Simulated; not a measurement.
# Atomic motion in the optical modes of YB₆

YB₆ (space group Pm3̄m, No. 221), a = 4.041 Å. The arrows show how the atoms move in three of the vibrations at the zone centre; half a period later all arrows turn round. Modes computed with LDA by linear response, at the computed lattice constants.

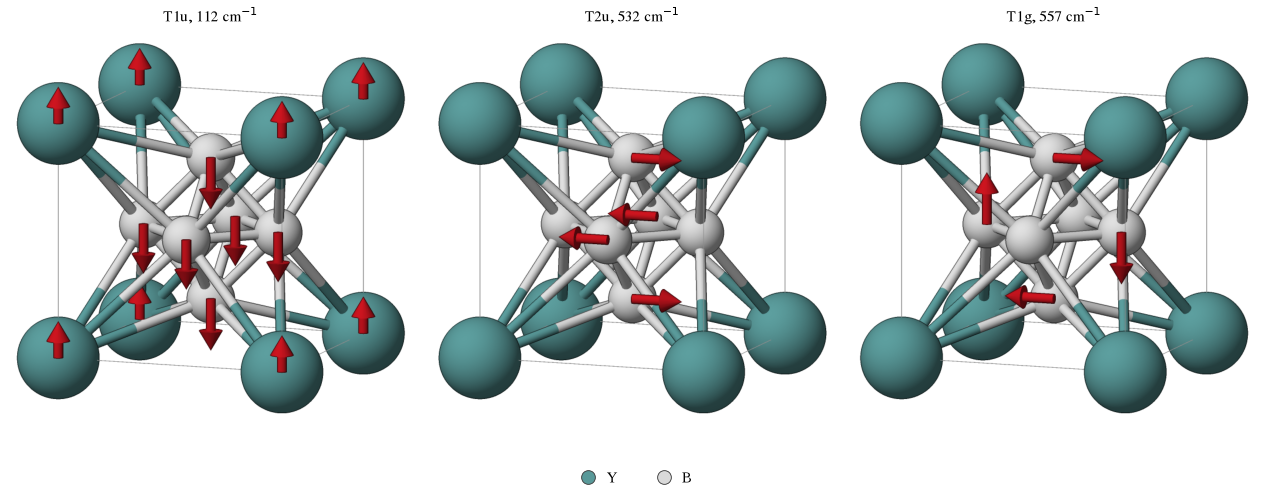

- The T1u mode at 112 cm⁻¹ is threefold, so the motion can also point elsewhere; in it B has 58 % of the kinetic energy.
- The T2u mode at 532 cm⁻¹ is threefold, so the motion can also point elsewhere; in it only B atoms move.
- The T1g mode at 557 cm⁻¹ is threefold, so the motion can also point elsewhere; in it the Y atom stays at rest and the B atoms move.

Run time: 9.8 s on 8 threads of Intel Xeon Platinum 8488C (Sapphire Rapids), shared host (DFPT phonons, LDA, YB6, 7 atoms, k-mesh 10×10×10, cutoff 420 eV).
